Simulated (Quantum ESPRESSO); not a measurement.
# Vibrational modes of PtTe₂

Moncheite (PtTe₂), trigonal, space group P3̄m1 (No. 164). The arrows show how the atoms move in three of the vibrations at the zone centre; half a period later all arrows turn round. Modes computed with PBE in Quantum ESPRESSO by linear response (a plane-wave cutoff of 544 eV and 12 × 12 × 8 k-points), at the computed lattice constants.

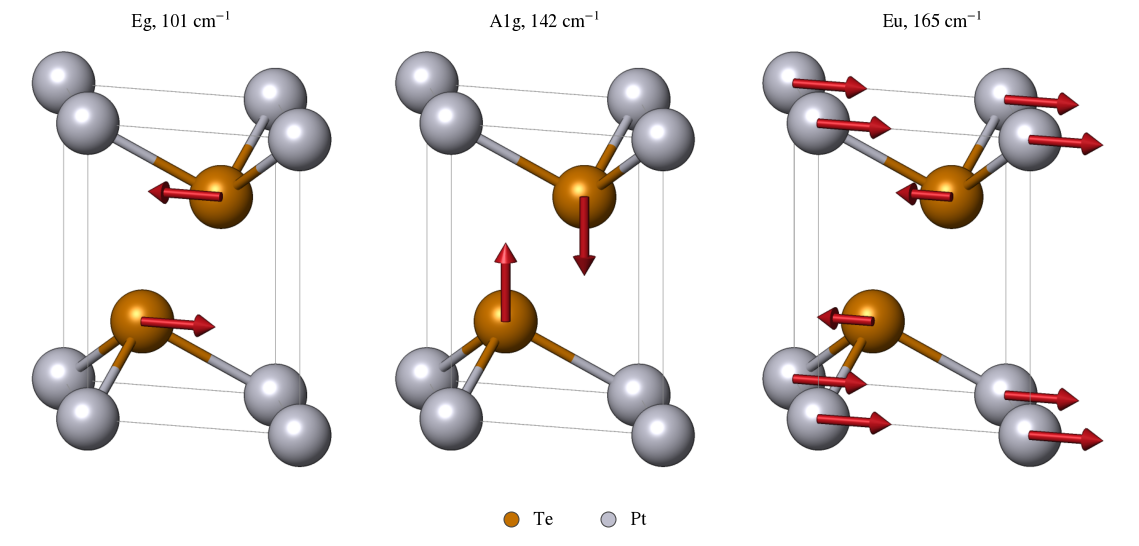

- The Eg mode at 101 cm⁻¹ is twofold, so the motion can also point elsewhere; in it the Pt atom stays at rest and the Te atoms move.
- The A1g mode at 142 cm⁻¹: only Te atoms move.
- The Eu mode at 165 cm⁻¹ is twofold, so the motion can also point elsewhere; in it Pt has 57 % of the kinetic energy.

Measured cost of this study's runs, whether or not they are used above (PBE, Te2Pt, 3 atoms, k-mesh 12×12×8, cutoff 40 Ry), all on 4 MPI ranks of Arm Neoverse V2, shared host:

| program | run | wall time |
| --- | --- | --- |
| Quantum ESPRESSO's pw.x | SCF | 23 s |
| Quantum ESPRESSO's ph.x | phonons by linear response | 9.5 min |

Each time is that of one step. Some steps read the files of earlier runs, which need not all be listed here.

[This study's Quantum ESPRESSO runs used version 7.5.]
